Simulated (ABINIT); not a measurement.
# Quasiparticle gap of TlBr (Pm-3m) in ABINIT, part 3 of 3

How does a plane-wave GW calculation on TlBr (Pm-3m) run from the first input to the gap?

ABINIT 10.8.3; PBE and many-body steps on it, plane waves. Known limits of the many-body steps: not at the basis limit; screening head approximate; coarse k mesh.

So far. Step 4 (Empty states on the mesh, 4×4×4 mesh, 310 bands): On this mesh the gap is 1.240 eV. Step 5 (Screening, 4×4×4 mesh, 282 bands, screening to 149.7 eV): Local fields lower ε∞ by 13 %. On a Γ-centred mesh this coarse the value itself is usually too large, while a short band sum pulls it down.

### Step 6. Self-energy, 4×4×4 mesh, 282 bands, screening to 149.7 eV

The self-energy is evaluated for the states that the input lists, and the levels follow from it, in one-shot runs by the linearised quasiparticle equation.

This step: G0W0 on PBE with spin-orbit coupling, plane waves, norm-conserving pseudopotentials.

The input, run.abi:

```
acell 3*1.0 Angstrom
rprim 
  3.980000000000 0.000000000000 0.000000000000
  0.000000000000 3.980000000000 0.000000000000
  0.000000000000 0.000000000000 3.980000000000
ntypat 2
znucl 81 35
natom 2
typat 1 2
xred 
  0.000000000000 0.000000000000 0.000000000000
  0.500000000000 0.500000000000 0.500000000000
pp_dirpath "pseudos"
pseudos "Tl.upf, Br.upf"
ecut 34
nspinor 2
ngkpt 4 4 4
nshiftk 1
shiftk 0 0 0
kptopt 1
chksymbreak 0
istwfk *1
occopt 1
irdwfk 1
optdriver 4
nband 282
gwcalctyp 0
ecutsigx 34
symsigma 0
nkptgw 3
kptgw 
  0.5000000000 0.0000000000 0.0000000000
  0.5000000000 0.5000000000 0.5000000000
  0.0000000000 0.0000000000 0.0000000000
bdgw 
  35 42
  35 44
  35 44
ecuteps 5.5
irdscr 1
ppmodel 1
indata_prefix "in"
outdata_prefix "out"
tmpdata_prefix "tmp"
```

The run is started by

```console
> OMP_NUM_THREADS=1 mpirun -n 8 abinit run.abi > log
```

Numbers of over 12 decimals in the logs are rounded to 6 here.

Log:

```text
.Version 10.8.3 of ABINIT. v10.8.2 released Aug 2026.

 Symmetries : space group Pm -3 m (#221); Bravais cP (primitive cubic)
[... echo of the input left out ...]
== DATASET  1 ==================================================================
-   mpi_nproc: 8, omp_nthreads: 1 (-1 if OMP is not activated)

--- !DatasetInfo
iteration_state: {dtset: 1, }
dimensions: {natom: 2, nkpt: 10, mband: 282, nsppol: 1, nspinor: 2, nspden: 1, mpw: 4068, }
cutoff_energies: {ecut:  34.0, pawecutdg:  -1.0, }
electrons: {nelect:   3.80000000E+01, charge:   0.00000000E+00, occopt:   1.00000000E+00, tsmear:   1.00000000E-02, }

 SIGMA: Calculation of the GW corrections

 Based on a program developped by R.W. Godby, V. Olevano, G. Onida, and L. Reining.
 Incorporated in ABINIT by V. Olevano, G.-M. Rignanese, and M. Torrent.
.Using double precision arithmetic ; gwpc =  8

[... cell and pseudopotentials left out ...]
--------------------------------------------------------------------------------

 ==== K-mesh for the wavefunctions ====
 Number of points in the irreducible wedge :    10
[... list of points left out ...]
 Together with 48 symmetry operations and time-reversal symmetry
 yields    64 points in the full Brillouin Zone.

 ==== Q-mesh for screening function ====
 Number of points in the irreducible wedge :    10
[... list of points left out ...]
 Together with 48 symmetry operations and time-reversal symmetry
 yields    64 points in the full Brillouin Zone.

 vcoul_init : cutoff-mode = AUXILIARY_FUNCTION
 q-points for optical limit:   1
     1)      0.000010    0.000020    0.000030
 setmesh: FFT mesh size selected  =    40x   40x   40
          total number of points  =        64000

 Number of electrons calculated from density =   38.0000; Expected =   38.0000
 average of density, n =  0.089318
 r_s =    1.3878
 omega_plasma =   28.8287 [eV]

 === KS Band Gaps ===
  >>>> For spin  1
   Minimum direct gap =   1.6427 [eV], located at k-point      :   0.5000  0.0000  0.0000
   Fundamental gap    =   1.2399 [eV], Top of valence bands at :   0.5000  0.0000  0.0000
                                       Bottom of conduction at :   0.5000  0.5000  0.5000
 SIGMA fundamental parameters:
 PLASMON POLE MODEL  1
 number of plane-waves for SigmaX                 3959
 number of plane-waves for SigmaC and W            251
 number of plane-waves for wavefunctions          3959
 number of bands                                   282
 number of independent spin polarizations            1
 number of spinorial components                      2
 number of k-points in IBZ                          10
 number of q-points in IBZ                          10
 number of symmetry operations                      48
 number of k-points in BZ                           64
 number of q-points in BZ                           64
 number of frequencies for dSigma/dE                 9
 frequency step for dSigma/dE [eV]                0.25
 number of omega for Sigma on real axis              0
 max omega for Sigma on real axis  [eV]           0.00
 zcut for avoiding poles [eV]                     0.10

 EPSILON^-1 parameters (SCR file):
 dimension of the eps^-1 matrix on file            251
 dimension of the eps^-1 matrix used               251
 number of plane-waves for wavefunctions          3959
 number of bands                                   282
 number of q-points in IBZ                          10
 number of frequencies                               2
 number of real frequencies                          1
 number of imag frequencies                          1

 matrix elements of self-energy operator (all in [eV])

 Perturbative Calculation

--- !SelfEnergy_ee
iteration_state: {dtset: 1, }
kpoint     : [   0.500,    0.000,    0.000, ]
spin       : 1
KS_gap     :    1.643
QP_gap     :    3.210
Delta_QP_KS:    1.568
data: !SigmaeeData |
     Band     E0 <VxcDFT>   SigX SigC(E0)      Z dSigC/dE  Sig(E)    E-E0       E
       35   3.191 -14.710 -19.639   2.743   0.794  -0.259 -16.445  -1.736   1.455
       36   3.191 -14.710 -19.639   2.743   0.794  -0.259 -16.445  -1.736   1.455
       37   3.872 -14.892 -18.320   1.662   0.805  -0.242 -16.314  -1.422   2.450
       38   3.872 -14.892 -18.320   1.662   0.805  -0.242 -16.314  -1.422   2.450
       39   5.515  -9.645  -6.358  -3.111   0.829  -0.206  -9.500   0.146   5.660
       40   5.515  -9.645  -6.358  -3.111   0.829  -0.206  -9.500   0.146   5.660
       41   9.007 -10.266  -5.795  -3.786   0.822  -0.216  -9.702   0.564   9.571
       42   9.007 -10.266  -5.795  -3.786   0.822  -0.216  -9.702   0.564   9.571

--- !SelfEnergy_ee
iteration_state: {dtset: 1, }
kpoint     : [   0.500,    0.500,    0.500, ]
spin       : 1
KS_gap     :    3.087
QP_gap     :    5.109
Delta_QP_KS:    2.022
data: !SigmaeeData |
     Band     E0 <VxcDFT>   SigX SigC(E0)      Z dSigC/dE  Sig(E)    E-E0       E
       35   2.024 -13.643 -18.706   2.901   0.793  -0.261 -15.358  -1.714   0.310
       36   2.024 -13.643 -18.672   2.879   0.793  -0.261 -15.349  -1.705   0.319
[...]
--- !SelfEnergy_ee
iteration_state: {dtset: 1, }
kpoint     : [   0.000,    0.000,    0.000, ]
spin       : 1
KS_gap     :    6.813
QP_gap     :    9.210
Delta_QP_KS:    2.397
data: !SigmaeeData |
     Band     E0 <VxcDFT>   SigX SigC(E0)      Z dSigC/dE  Sig(E)    E-E0       E
[...]
40   9.503 -12.238  -7.574  -3.827   0.813  -0.230 -11.558   0.681  10.184
       41  10.860  -8.559  -4.224  -4.080   0.825  -0.211  -8.348   0.211  11.071
       42  10.860  -8.559  -4.224  -4.080   0.825  -0.211  -8.349   0.211  11.071
       43  10.860  -8.559  -4.224  -4.079   0.825  -0.211  -8.348   0.211  11.071
       44  10.860  -8.559  -4.224  -4.079   0.825  -0.211  -8.348   0.211  11.071

== END DATASET(S) ==============================================================
================================================================================

 -outvars: echo values of variables after computation  --------
           etotal      0.0000000000E+00
            nband         282
             nkpt          10
          spgroup         221
 [... the other variables as echoed above ...]

 Calculation completed.
```

It took 13 min on 8 MPI ranks of Arm Neoverse N1, shared host; peak memory 3.2 GiB; 1.7 h of CPU time.

This step gave:

```yaml
g0w0_gap_on_the_points_computed: 2.987 eV
starting_gap_on_the_mesh: 1.240 eV
k_of_the_valence_top: 0.5, 0, 0
k_of_the_conduction_bottom: 0.5, 0.5, 0.5
z_at_the_valence_top: 0.805
z_at_the_conduction_bottom: 0.83
least_direct_g0w0_gap_on_the_computed_points: 3.21 eV
```

The gap on the mesh goes from 1.24 eV to 2.99 eV, a correction of +1.75 eV.

Limits: finite bands, cutoff and mesh; screening head approximate; coarse k mesh. v1 is the top filled band, c1 the lowest empty one. The levels before and after the correction (eV, zero at the valence-band top of each column):

```tsv
	conduction bottom	valence top
Kohn-Sham	1.24	0.00
G0W0	2.99	0.00
```

```tsv
	level	energy (eV)
Kohn-Sham	(0.5 0 0) v3	-0.681
Kohn-Sham	(0.5 0 0) v2-v1	0.000
Kohn-Sham	(0.5 0 0) c1-c2	1.642
Kohn-Sham	(0.5 0 0) c3	5.135
Kohn-Sham	(0.5 0.5 0.5) v3	-1.848
Kohn-Sham	(0.5 0.5 0.5) v2-v1	-1.848
Kohn-Sham	(0.5 0.5 0.5) c1-c2	1.240
Kohn-Sham	(0.5 0.5 0.5) c3	2.431
G0W0	(0.5 0 0) v3	-0.995
G0W0	(0.5 0 0) v2-v1	0.000
G0W0	(0.5 0 0) c1-c2	3.210
G0W0	(0.5 0 0) c3	7.121
G0W0	(0.5 0.5 0.5) v3	-2.131
G0W0	(0.5 0.5 0.5) v2-v1	-2.124
G0W0	(0.5 0.5 0.5) c1-c2	2.987
G0W0	(0.5 0.5 0.5) c3	3.979
```

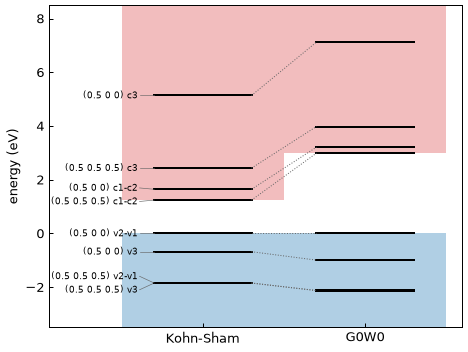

Levels before and after the correction. Shaded: valence and conduction bands.

### Step 7. Where the time went

Times are wall times on 8 MPI ranks of Arm Neoverse N1, shared host, good to a factor of about two.

```tsv
step	time	share	memory (GiB)
ground state	65 s	3 %	0.63
bands along the symmetry lines	67 s	3 %	0.69
empty states on the mesh	8.2 min	24 %	0.98
screening	11 min	31 %	4.7
self-energy	13 min	38 %	3.2
```

### Step 8. What came out

| Quantity | Value |
| --- | --- |
| PBE gap | 1.24 eV, indirect |
| G0W0 gap on the mesh | 2.99 eV |
| GW settings | 4×4×4 mesh, 282 bands, screening to 149.7 eV, Godby-Needs plasmon pole |
| known limits | not at the basis limit; screening head approximate; coarse k mesh |

In words: G0W0 moves the gap on the mesh from 1.24 eV to 2.99 eV (+1.75 eV), with Z of 0.81 and 0.83 at the edges. Local fields lower the RPA ε∞ on this mesh from 8.04 to 6.99; a Γ-centred mesh this coarse tends to raise both, most where the direct gap is narrow, while a short band sum lowers them. Only 3 of the mesh's irreducible points were corrected, so a valley elsewhere could overtake. Bands and cutoff are finite, so the gap is not at the basis limit. The miss can reach some tenths of an eV and take either sign; the mesh is an error of its own. In the G0W0 run levels were corrected at 3 k points alone, so a gap called «on the mesh» is the least over those, and an edge elsewhere would be missed. The 4×4×4 mesh is coarse for this cell, which bears on the long-range parts of exchange and screening. The long-wavelength limit of the screening leaves out the non-local commutator, which shifts ε∞.

[Paths, hosts, dates, memory and timing lines, banners, echoed tables and standing remarks are left out of the program output.]

[Logs are printed without paths, hosts, clocks, repeated set-up lines and the standing remarks that a program may print on its own settings, such as how far it seeks lower states.]

[Runs of the session that timed out or met a known fault of the program may be left out.]

[Hosts, paths, dates, database ids (printed as entryN), source tags and the programs' standing remarks are cut or masked in the printed files.]

[G0W0 gaps are taken among the corrected bands and points alone; a level outside them can change the order at an edge.]

[Where the unnamed code stands beside ABINIT at settings called matched, ABINIT's density can come from a denser mesh and the files from another edition; pairs whose starting gaps differed by over 0.03 eV were left out, so agreement reads better than it is.]
